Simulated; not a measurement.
# LaN: Seebeck coefficient, conductivity and power factor with electrons

LaN, hexagonal, space group P6₃mc (No. 186), with a = 4.101 Å and c = 5.720 Å, at 600 K. Bands from the unnamed code (r²SCAN, 18 × 18 × 10 k-points) were interpolated to a fine mesh. The curves assume rigid bands and one relaxation time τ for all carriers. The cell was relaxed with LDA.

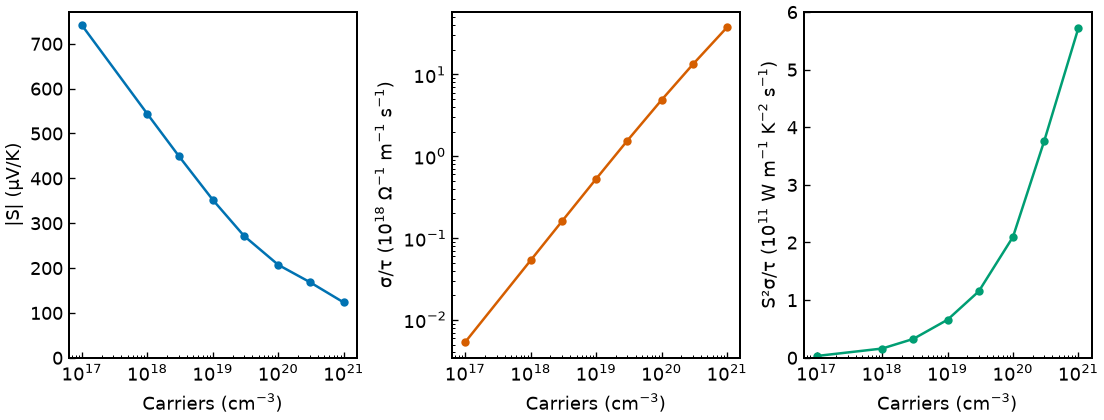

More electrons conduct better but lower |S|; S²σ weighs the two. Here S²σ/τ still rises at 10²¹ cm⁻³, the heaviest doping shown, where |S| is 123 µV/K. To turn this into a power factor one needs τ, which these bands don't give: with τ = 10 fs it would be 57 µW cm⁻¹ K⁻². Whether the crystal can be doped that far is another question. This is not the usual form of LaN, which has the space group Fm3̄m.

Unless a measurement is named, the values are calculated.

Wall times in the study that this comes from, which may hold more runs than are used here (unnamed code, r2SCAN, LaN, 4 atoms, k-mesh 9×9×6, cutoff 500 eV), all on 2 threads of Intel Xeon 6975P-C (Granite Rapids), shared host:

| run | dense mesh | runs | wall time |
| --- | --- | --- | --- |
| SCF | – | 1 | 6.1 s |
| SCF, dense-mesh levels and bands, from a saved state | 18×18×10 | 1 | 16 s |
| SCF and states at listed k-points, from a saved state | – | 3 | 5 to 18 s each |
